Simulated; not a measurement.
# Geometry relaxation, with input and output: CH7NOSi

System: CH7NOSi.
Method: RKS PBE0-D4/def2-SVP.

The input holds or restrains some coordinates. Figures and captions count atoms from 1; the log counts them from 0 in places.

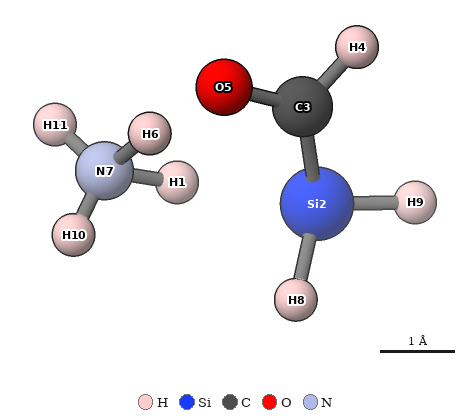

The starting structure (ball-and-stick view, seen at a tilt; atoms are numbered from 1 in the order of the input). Bond lengths as drawn: C–H 1.10 Å, C–O 1.28 Å, C–Si 1.83 Å, H–N 1.01 to 1.19 Å and H–Si 1.45 to 1.46 Å.

Input file:
```yaml
crystal:
  periodic: [false, false, false]
  atoms:
    - {symbol: H, position_ang: [-1.025600, -0.312300, -0.006700]}
    - {symbol: Si, position_ang: [0.561200, -1.284100, 0.543800]}
    - {symbol: C, position_ang: [1.381100, -0.000600, -0.470800]}
    - {symbol: H, position_ang: [2.170400, -0.322900, -1.166500]}
    - {symbol: O, position_ang: [0.932700, 1.173800, -0.701200]}
    - {symbol: H, position_ang: [-0.357800, 1.196300, -0.348500]}
    - {symbol: N, position_ang: [-1.444000, 0.790900, -0.129500]}
    - {symbol: H, position_ang: [0.352300, -0.801100, 1.910100]}
    - {symbol: H, position_ang: [1.330900, -2.518000, 0.550200]}
    - {symbol: H, position_ang: [-1.831200, 1.151400, 0.729700]}
    - {symbol: H, position_ang: [-2.069900, 0.926600, -0.910400]}
basis:
  gaussian: {orbitals: def2-SVP}
hamiltonian: {xc: pbe0, dispersion: d4}
relax: {f_tol: 0.04, max_steps: 150, escape_saddle: false, constraints: [{distance: [4, 5]}, {distance: [0, 6]}, {distance: [0, 1]}, {distance: [5, 6]}]}
```

Run on 4 threads of Intel Xeon @ 2.50GHz, 180 GiB of memory available, shared host.

Launch command:
```bash
dft run in.yaml --threads 4 --pin off --events-out ev --progress --plain --max-ram 9574MiB
```

The program's output:
```
Functional definition: PBE0
  name "PBE0"
  cite "Adamo & Barone, J. Chem. Phys. 110, 6158 (1999) doi:10.1063/1.478522"
  cite "Perdew, Burke & Ernzerhof, Phys. Rev. Lett. 77, 3865 (1996) doi:10.1103/PhysRevLett.77.3865"
  parent pbe
  parameter a = 0.25
  parameter kappa = 0.804
  parameter beta = 0.06672455060314922
  exchange = (1 - a)*pbe_x(kappa = kappa, mu = beta*pi^2/3) + a*exact_x
  correlation = pbe_c(beta = beta)
1028 factors; integrals over basis functions are off by at most 3.9e-4 eV
mean field evaluation 1: about -12541.7819 eV, gradient 5.5e1 eV
mean field evaluation 2: about -12528.2541 eV, gradient 9.4e1 eV
mean field evaluation 4: about -12548.5282 eV, gradient 7.8e0 eV
mean field evaluation 8: about -12548.6564 eV, gradient 3.7e-1 eV
mean field evaluation 16: about -12548.6567 eV, gradient 5.4e-5 eV
mean field -12548.65672789 eV, -461.1546289648 hartree, gradient 5.4e-5 eV, S^2 0.000000; 0 other end points of the search recorded, 0 dependent functions left out
the calculation of the forces begins
reference -12548.65675218 eV, -461.1546298574 hartree; 21, 21 occupied and 74, 74 virtual orbitals, 1028 factors
relax step   1: F+E_penalty+E_count = -12548.83015700 eV  Δ(F+E_penalty+E_count) = +0.000e0 eV  max|allowed force component| = 1.356e0 eV/Å  Δτ_max = 0.0000 Å  (28 SCF iters, accepted)
  distance O 4 - H 5 held at 1.338019 Å   reaction = -1.1088e-1 eV/Å
  distance H 0 - N 6 held at 1.186250 Å   reaction = +1.2031e0 eV/Å
  distance H 0 - Si 1 held at 1.940459 Å   reaction = -1.3015e-1 eV/Å
  distance H 5 - N 6 held at 1.179890 Å   reaction = +6.2897e-1 eV/Å
these checks for a lower state are left out or cut short: starts, cluster_reference, orbital_swaps, neighbouring_geometries, increment
1028 factors; integrals over basis functions are off by at most 4.5e-4 eV
mean field -12548.70846084 eV, -461.1565301159 hartree, gradient 1.7e-5 eV, S^2 0.000000; 0 other end points of the search recorded, 0 dependent functions left out
the calculation of the forces begins
reference -12548.70848560 eV, -461.1565310257 hartree; 21, 21 occupied and 74, 74 virtual orbitals, 1028 factors
relax step   2: F+E_penalty+E_count = -12548.88254320 eV  Δ(F+E_penalty+E_count) = -5.239e-2 eV  max|allowed force component| = 1.478e0 eV/Å  Δτ_max = 0.1069 Å  (30 SCF iters, accepted)
  distance O 4 - H 5 held at 1.338019 Å   reaction = -1.5260e-1 eV/Å
  distance H 0 - N 6 held at 1.186250 Å   reaction = +1.0018e0 eV/Å
  distance H 0 - Si 1 held at 1.940459 Å   reaction = -4.0389e-1 eV/Å
  distance H 5 - N 6 held at 1.179890 Å   reaction = +3.9537e-1 eV/Å
these checks for a lower state are left out or cut short: starts, cluster_reference, orbital_swaps, neighbouring_geometries, increment
1028 factors; integrals over basis functions are off by at most 4.6e-4 eV
mean field evaluation 32: about -12548.7692 eV, gradient 2.2e-5 eV
mean field -12548.76922869 eV, -461.1587632930 hartree, gradient 2.2e-5 eV, S^2 0.000000; 0 other end points of the search recorded, 0 dependent functions left out
the calculation of the forces begins
reference -12548.76925338 eV, -461.1587642003 hartree; 21, 21 occupied and 74, 74 virtual orbitals, 1028 factors
relax step   3: F+E_penalty+E_count = -12548.94327000 eV  Δ(F+E_penalty+E_count) = -6.073e-2 eV  max|allowed force component| = 1.261e0 eV/Å  Δτ_max = 0.0585 Å  (30 SCF iters, accepted)
  distance O 4 - H 5 held at 1.338019 Å   reaction = -2.8152e-1 eV/Å
  distance H 0 - N 6 held at 1.186250 Å   reaction = +9.7154e-1 eV/Å
  distance H 0 - Si 1 held at 1.940459 Å   reaction = -5.0429e-1 eV/Å
  distance H 5 - N 6 held at 1.179890 Å   reaction = +2.7853e-1 eV/Å
these checks for a lower state are left out or cut short: starts, cluster_reference, orbital_swaps, neighbouring_geometries, increment
1028 factors; integrals over basis functions are off by at most 4.9e-4 eV
mean field -12548.78851528 eV, -461.1594720622 hartree, gradient 1.1e-5 eV, S^2 0.000000; 0 other end points of the search recorded, 0 dependent functions left out
the calculation of the forces begins
reference -12548.78853992 eV, -461.1594729678 hartree; 21, 21 occupied and 74, 74 virtual orbitals, 1028 factors
relax step   4: F+E_penalty+E_count = -12548.96294109 eV  Δ(F+E_penalty+E_count) = -1.967e-2 eV  max|allowed force component| = 5.095e-1 eV/Å  Δτ_max = 0.1929 Å  (32 SCF iters, accepted)
  distance O 4 - H 5 held at 1.338019 Å   reaction = -4.1981e-1 eV/Å
  distance H 0 - N 6 held at 1.186250 Å   reaction = +1.1503e0 eV/Å
  distance H 0 - Si 1 held at 1.940459 Å   reaction = -6.4946e-1 eV/Å
  distance H 5 - N 6 held at 1.179890 Å   reaction = +3.4154e-1 eV/Å
these checks for a lower state are left out or cut short: starts, cluster_reference, orbital_swaps, neighbouring_geometries, increment
1028 factors; integrals over basis functions are off by at most 4.7e-4 eV
mean field -12548.82495672 eV, -461.1608112604 hartree, gradient 8.9e-5 eV, S^2 0.000000; 0 other end points of the search recorded, 0 dependent functions left out
the calculation of the forces begins
reference -12548.82498144 eV, -461.1608121687 hartree; 21, 21 occupied and 74, 74 virtual orbitals, 1028 factors
relax step   5: F+E_penalty+E_count = -12548.99907897 eV  Δ(F+E_penalty+E_count) = -3.614e-2 eV  max|allowed force component| = 1.805e-1 eV/Å  Δτ_max = 0.1101 Å  (28 SCF iters, accepted)
  distance O 4 - H 5 held at 1.338019 Å   reaction = -3.5544e-1 eV/Å
  distance H 0 - N 6 held at 1.186250 Å   reaction = +1.0301e0 eV/Å
  distance H 0 - Si 1 held at 1.940459 Å   reaction = -5.8056e-1 eV/Å
  distance H 5 - N 6 held at 1.179890 Å   reaction = +2.8087e-1 eV/Å
these checks for a lower state are left out or cut short: starts, cluster_reference, orbital_swaps, neighbouring_geometries, increment
1028 factors; integrals over basis functions are off by at most 4.6e-4 eV
mean field -12548.83222894 eV, -461.1610785097 hartree, gradient 8.6e-5 eV, S^2 0.000000; 0 other end points of the search recorded, 0 dependent functions left out
the calculation of the forces begins
reference -12548.83225372 eV, -461.1610794202 hartree; 21, 21 occupied and 74, 74 virtual orbitals, 1028 factors
relax step   6: F+E_penalty+E_count = -12549.00643900 eV  Δ(F+E_penalty+E_count) = -7.360e-3 eV  max|allowed force component| = 1.085e-1 eV/Å  Δτ_max = 0.0723 Å  (28 SCF iters, accepted)
  distance O 4 - H 5 held at 1.338019 Å   reaction = -2.4777e-1 eV/Å
  distance H 0 - N 6 held at 1.186250 Å   reaction = +1.0870e0 eV/Å
  distance H 0 - Si 1 held at 1.940459 Å   reaction = -4.4887e-1 eV/Å
  distance H 5 - N 6 held at 1.179890 Å   reaction = +2.6164e-1 eV/Å
these checks for a lower state are left out or cut short: starts, cluster_reference, orbital_swaps, neighbouring_geometries, increment
1028 factors; integrals over basis functions are off by at most 4.6e-4 eV
mean field -12548.83165024 eV, -461.1610572426 hartree, gradient 6.7e-5 eV, S^2 0.000000; 0 other end points of the search recorded, 0 dependent functions left out
the calculation of the forces begins
reference -12548.83167508 eV, -461.1610581555 hartree; 21, 21 occupied and 74, 74 virtual orbitals, 1028 factors
relax step   7: F+E_penalty+E_count = -12549.00570571 eV  Δ(F+E_penalty+E_count) = +7.333e-4 eV  max|allowed force component| = 1.453e-1 eV/Å  Δτ_max = 0.0343 Å  (28 SCF iters, rejected (line search))
  distance O 4 - H 5 held at 1.338019 Å   reaction = -2.6156e-1 eV/Å
  distance H 0 - N 6 held at 1.186250 Å   reaction = +1.0675e0 eV/Å
  distance H 0 - Si 1 held at 1.940459 Å   reaction = -4.4945e-1 eV/Å
  distance H 5 - N 6 held at 1.179890 Å   reaction = +2.9311e-1 eV/Å
these checks for a lower state are left out or cut short: starts, cluster_reference, orbital_swaps, neighbouring_geometries, increment
1028 factors; integrals over basis functions are off by at most 4.6e-4 eV
mean field -12548.83355948 eV, -461.1611274060 hartree, gradient 6.6e-5 eV, S^2 0.000000; 0 other end points of the search recorded, 0 dependent functions left out
the calculation of the forces begins
reference -12548.83358428 eV, -461.1611283173 hartree; 21, 21 occupied and 74, 74 virtual orbitals, 1028 factors
relax step   8: F+E_penalty+E_count = -12549.00771190 eV  Δ(F+E_penalty+E_count) = -1.273e-3 eV  max|allowed force component| = 3.911e-2 eV/Å  Δτ_max = 0.0164 Å  (29 SCF iters, accepted)
  distance O 4 - H 5 held at 1.338019 Å   reaction = -2.6001e-1 eV/Å
  distance H 0 - N 6 held at 1.186250 Å   reaction = +1.0789e0 eV/Å
  distance H 0 - Si 1 held at 1.940459 Å   reaction = -4.6599e-1 eV/Å
  distance H 5 - N 6 held at 1.179890 Å   reaction = +2.7393e-1 eV/Å
1028 factors; integrals over basis functions are off by at most 4.6e-4 eV
mean field evaluation 64: about -12548.3910 eV, gradient 1.4e1 eV
```

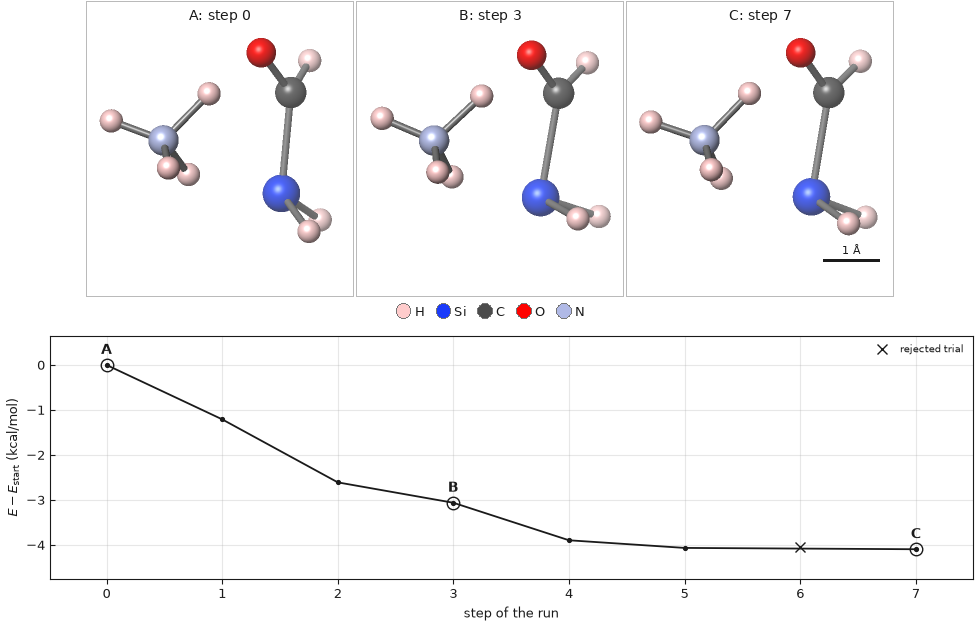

Frames of the restrained relaxation (ball-and-stick view, seen at a tilt) above the curves, on which the letters mark them (the first geometry is step 0 here and step 1 in the log).

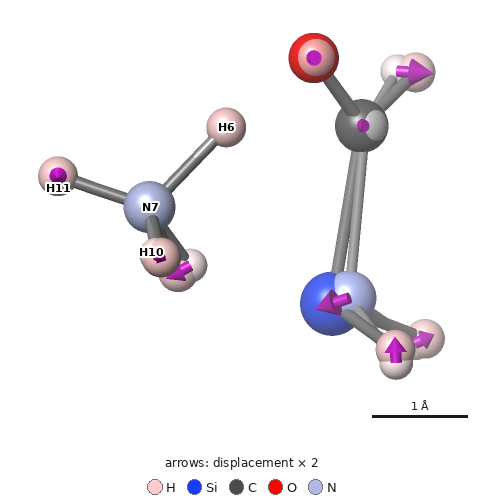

Start (faint) and end (solid) with the displacements as pink arrows, magnified 2 times (ball-and-stick view, seen at a tilt). The two geometries are laid on each other by the best rigid fit. After 7 geometry steps the energy has fallen by 4.09 kcal/mol. Largest force component: 1.4 eV/Å at the start, 0.039 eV/Å at the end. The line search rejected the trial step at point 6 (counted from 0) and went back. The largest moves after the best rigid fit, 0.20 Å, are those of Si2 and H4. By element the largest moves are Si 0.20 Å, H 0.20 Å, O 0.07 Å, C 0.05 Å, N 0.03 Å. Among the contacts that change: Si2–C3 1.830 → 1.910 Å, Si2–H8 1.464 → 1.518 Å, Si2–H9 1.454 → 1.506 Å, C3–O5 1.278 → 1.249 Å. Among the angles that change: C3–Si2–H8 110.5° → 98.4°, C3–Si2–H9 111.1° → 102.4°, H8–Si2–H9 110.6° → 104.0°. (Atoms are counted from 1 in the order of the input.)

```
mean field -12548.83355948 eV, -461.1611274060 hartree, gradient 6.6e-5 eV, S^2 0.000000; 1 other end points of the search recorded, 0 dependent functions left out
the calculation of the forces begins
reference -12548.83358428 eV, -461.1611283173 hartree; 21, 21 occupied and 74, 74 virtual orbitals, 1028 factors
Total energy: -12549.00773670 eV, -461.1675283007 hartree
Atom 0 at    -1.169467    -0.342253    -0.017799 Å, force    -0.621471     1.301822    -0.196803 eV/Å
Atom 1 at     0.404741    -1.374736     0.452552 Å, force     0.373077    -0.241704     0.120265 eV/Å
Atom 2 at     1.362130    -0.031824    -0.510890 Å, force    -0.025739    -0.008041     0.026904 eV/Å
Atom 3 at     2.313352    -0.291792    -1.032179 Å, force     0.039106    -0.005780    -0.017804 eV/Å
Atom 4 at     0.942603     1.121589    -0.742220 Å, force     0.239083     0.009376    -0.080557 eV/Å
Atom 5 at    -0.340232     1.175115    -0.365707 Å, force    -0.511305    -0.091864     0.136760 eV/Å
Atom 6 at    -1.433108     0.810566    -0.111015 Å, force     0.474963    -0.963121     0.012425 eV/Å
Atom 7 at     0.401354    -0.709460     1.817021 Å, force     0.002688    -0.001667    -0.006265 eV/Å
Atom 8 at     1.429068    -2.470521     0.584182 Å, force     0.004500    -0.005104    -0.001223 eV/Å
Atom 9 at    -1.800322     1.137180     0.781454 Å, force     0.014448     0.001194     0.008772 eV/Å
Atom 10 at    -2.110018     0.976135    -0.855197 Å, force     0.010649     0.004890    -0.002474 eV/Å
Dipole moment:    -0.674946     0.524096    -0.136100 e Å
```

Trajectory as extended XYZ (Å, eV, eV/Å), 8 frames, from step=1 to step=8:
```
11
Properties=species:S:1:pos:R:3:forces:R:3 step=1 energy=-12548.83016
H    -1.0256   -0.3123   -0.0067   -1.0880   1.0177  -0.2593
Si    0.5612   -1.2841    0.5438   -0.4450  -0.3017  -0.2016
C     1.3811   -0.0006   -0.4708   -0.5205   1.3561  -0.5153
H     2.1704   -0.3229   -1.1665    0.4451  -0.1148  -0.2231
O     0.9327    1.1738   -0.7012    0.5261  -0.8951   0.2945
H    -0.3578    1.1963   -0.3485   -0.3473   0.0163   0.1036
N    -1.4440    0.7909   -0.1295    1.3612  -0.7139  -0.0164
H     0.3523   -0.8011    1.9101   -0.0226   0.2991   0.6833
H     1.3309   -2.5180    0.5502    0.5843  -0.5859   0.0493
H    -1.8312    1.1514    0.7297   -0.2215  -0.0028   0.3460
H    -2.0699    0.9266   -0.9104   -0.2718  -0.0748  -0.2609
11
Properties=species:S:1:pos:R:3:forces:R:3 step=2 energy=-12548.88254
H    -1.0830   -0.3364   -0.0301   -0.8693   1.2014  -0.1969
Si    0.5062   -1.3026    0.5233   -0.2390  -0.8046  -0.0945
C     1.3192   -0.0396   -0.5487    0.9476   1.4784   0.3500
H     2.2295   -0.3088   -1.1485   -0.4068  -0.1030  -0.0945
O     0.9493    1.1705   -0.6810    0.1647  -1.0219  -0.2409
H    -0.3399    1.2072   -0.3247   -0.4108  -0.1354   0.1030
N    -1.4271    0.7949   -0.1246    0.7130  -0.6740   0.0747
H     0.3555   -0.7541    1.9054    0.0902   0.2285   0.0977
H     1.3799   -2.5062    0.5823    0.1824  -0.0620  -0.0055
H    -1.8299    1.1187    0.7513   -0.0891  -0.0672   0.0347
H    -2.0598    0.9565   -0.9044   -0.0829  -0.0402  -0.0278
11
Properties=species:S:1:pos:R:3:forces:R:3 step=3 energy=-12548.94327
H    -1.0983   -0.3434   -0.0359   -0.7504   1.2668  -0.1996
Si    0.4936   -1.3050    0.5179    0.0479  -0.7062   0.0717
C     1.3563   -0.0217   -0.5073    0.2861   1.2609  -0.4496
H     2.2167   -0.3180   -1.1724   -0.2766   0.0116   0.2463
O     0.9500    1.1704   -0.6945    0.4096  -1.0469   0.0638
H    -0.3369    1.2007   -0.3293   -0.4057  -0.1221   0.1227
N    -1.4251    0.7936   -0.1237    0.5914  -0.7101   0.0409
H     0.3437   -0.7482    1.9039    0.0779   0.1256   0.0656
H     1.3880   -2.5022    0.5838    0.1145   0.0138   0.0374
H    -1.8248    1.1119    0.7572   -0.0519  -0.0636  -0.0145
H    -2.0632    0.9619   -0.8995   -0.0426  -0.0299   0.0153
11
Properties=species:S:1:pos:R:3:forces:R:3 step=4 energy=-12548.96294
H    -1.1479   -0.3280   -0.0297   -0.8993   1.3396  -0.2220
Si    0.3951   -1.4085    0.4362    0.7191   0.0233   0.3792
C     1.3583   -0.0462   -0.5097   -0.3877  -0.5095  -0.0095
H     2.2756   -0.3527   -1.0726    0.0581   0.3586  -0.0112
O     0.9326    1.1107   -0.6922    0.5964   0.1603  -0.1943
H    -0.3399    1.1854   -0.2856   -0.5615  -0.1173   0.0317
N    -1.4459    0.8179   -0.1017    0.8039  -1.0614   0.0446
H     0.4200   -0.6397    1.7638   -0.0519  -0.2490  -0.0686
H     1.4846   -2.4580    0.6064   -0.2340   0.1113  -0.0193
H    -1.8711    1.1075    0.7764   -0.0193   0.0070   0.0267
H    -2.0614    1.0117   -0.8911   -0.0238  -0.0628   0.0428
11
Properties=species:S:1:pos:R:3:forces:R:3 step=5 energy=-12548.99908
H    -1.1472   -0.3396   -0.0272   -0.7098   1.2962  -0.2151
Si    0.4276   -1.3620    0.4628    0.4401  -0.3120   0.2841
C     1.3617   -0.0281   -0.5182   -0.0347   0.0525  -0.0275
H     2.2724   -0.3193   -1.1057   -0.1040   0.1537   0.0789
O     0.9409    1.1357   -0.7154    0.4232  -0.1942  -0.1062
H    -0.3362    1.1873   -0.3195   -0.5301  -0.1148   0.0918
N    -1.4338    0.8085   -0.1102    0.5811  -0.8968   0.0491
H     0.3851   -0.7104    1.8406    0.0171  -0.0381  -0.1358
H     1.4387   -2.4772    0.6065   -0.0732   0.0978  -0.0401
H    -1.8387    1.1163    0.7730   -0.0035  -0.0144  -0.0318
H    -2.0704    0.9889   -0.8865   -0.0062  -0.0298   0.0526
11
Properties=species:S:1:pos:R:3:forces:R:3 step=6 energy=-12549.00644
H    -1.1642   -0.3408   -0.0173   -0.6205   1.2995  -0.1973
Si    0.4134   -1.3683    0.4529    0.2960  -0.3016   0.1466
C     1.3619   -0.0321   -0.5136    0.0868  -0.0478   0.0003
H     2.3073   -0.2957   -1.0469   -0.0028   0.0047  -0.0053
O     0.9430    1.1220   -0.7385    0.2176   0.0979  -0.0811
H    -0.3362    1.1790   -0.3503   -0.5172  -0.0946   0.0753
N    -1.4312    0.8113   -0.1097    0.4571  -0.9703   0.0560
H     0.3965   -0.7068    1.8170    0.0067   0.0088   0.0091
H     1.4241   -2.4731    0.5883    0.0353  -0.0162  -0.0035
H    -1.8128    1.1326    0.7785    0.0178  -0.0004   0.0187
H    -2.1019    0.9719   -0.8603    0.0231   0.0199  -0.0187
11
Properties=species:S:1:pos:R:3:forces:R:3 step=7 energy=-12549.00571 accepted=F
H    -1.1683   -0.3430   -0.0194   -0.6139   1.3074  -0.1950
Si    0.3998   -1.3815    0.4582    0.4177  -0.1283   0.0689
C     1.3603   -0.0294   -0.5062   -0.1453   0.0236   0.0650
H     2.3081   -0.2874   -1.0286    0.1246  -0.0424  -0.0313
O     0.9446    1.1261   -0.7383    0.2397  -0.0707  -0.0960
H    -0.3444    1.1803   -0.3836   -0.4987  -0.1393   0.2386
N    -1.4319    0.8097   -0.1150    0.4597  -0.9306  -0.0661
H     0.4066   -0.7173    1.8245    0.0006  -0.0100  -0.0194
H     1.4303   -2.4726    0.5810    0.0034  -0.0080   0.0000
H    -1.7882    1.1409    0.7798    0.0088   0.0074   0.0215
H    -2.1168    0.9742   -0.8524    0.0033  -0.0092   0.0140
11
Properties=species:S:1:pos:R:3:forces:R:3 step=8 energy=-12549.00771
H    -1.1695   -0.3423   -0.0178   -0.6215   1.3018  -0.1968
Si    0.4047   -1.3747    0.4526    0.3731  -0.2417   0.1203
C     1.3621   -0.0318   -0.5109   -0.0257  -0.0080   0.0269
H     2.3134   -0.2918   -1.0322    0.0391  -0.0058  -0.0178
O     0.9426    1.1216   -0.7422    0.2391   0.0094  -0.0806
H    -0.3402    1.1751   -0.3657   -0.5113  -0.0919   0.1368
N    -1.4331    0.8106   -0.1110    0.4750  -0.9631   0.0124
H     0.4014   -0.7095    1.8170    0.0027  -0.0017  -0.0063
H     1.4291   -2.4705    0.5842    0.0045  -0.0051  -0.0012
H    -1.8003    1.1372    0.7815    0.0144   0.0012   0.0088
H    -2.1100    0.9761   -0.8552    0.0106   0.0049  -0.0025
```

Key numbers:

- outcome: converged under the restraints of the input
- total energy: −12549.0077 eV
- mean-field energy: −12548.8336 eV
- dispersion energy: −0.1742 eV
- SCF solution under orbital rotations: stable
- largest force (length of the vector) at the end, held atoms and coordinates included: 1.456 eV/Å
- dipole moment: 4.16 D
- wall time: 26 s (CPU time 81 s)
- peak memory: 0.2 GiB
